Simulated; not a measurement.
# CdF₂: which phonons feel the volume

CdF₂ (space group Fm3̄m, No. 225), a = 5.481 Å. Phonons computed with PBE by density-functional perturbation theory on 4 × 4 × 4 wavevectors (a plane-wave cutoff of 420 eV and 8 × 8 × 8 k-points).

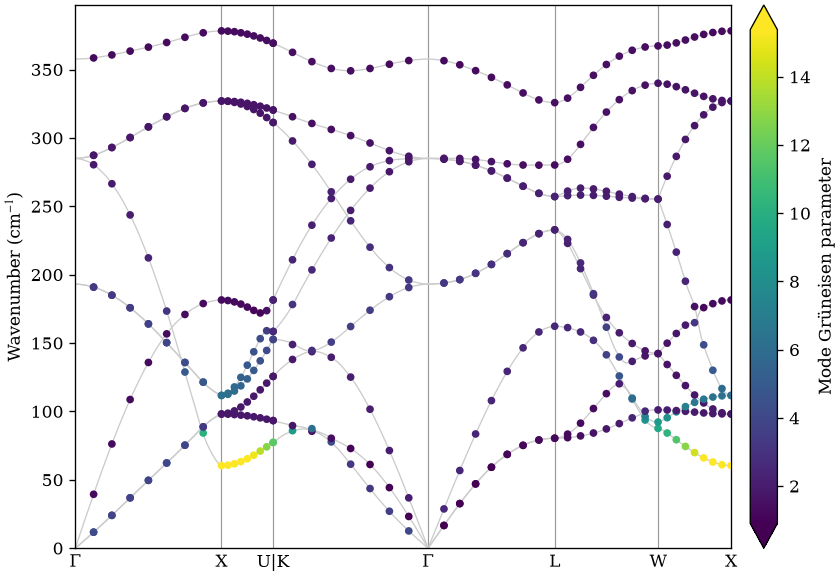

The Grüneisen parameter of a mode, −d ln ω / d ln V, tells how its frequency responds to a change of volume; here it comes from phonons at 98.5 and 101.5 % of the volume. Apart from Γ itself it runs on this path from 0.26 (between Γ and K, about 13 % of the way from Γ, 23.2 cm⁻¹) to 18.83 (at X, 60.4 cm⁻¹). All the modes shown soften when the crystal expands.

Measured cost: 2.3 min on 4 threads of Arm Neoverse V1, shared host (DFPT phonons, PBE, CdF2, 3 atoms, k-mesh 8×8×8, cutoff 420 eV, q-mesh 4×4×4).
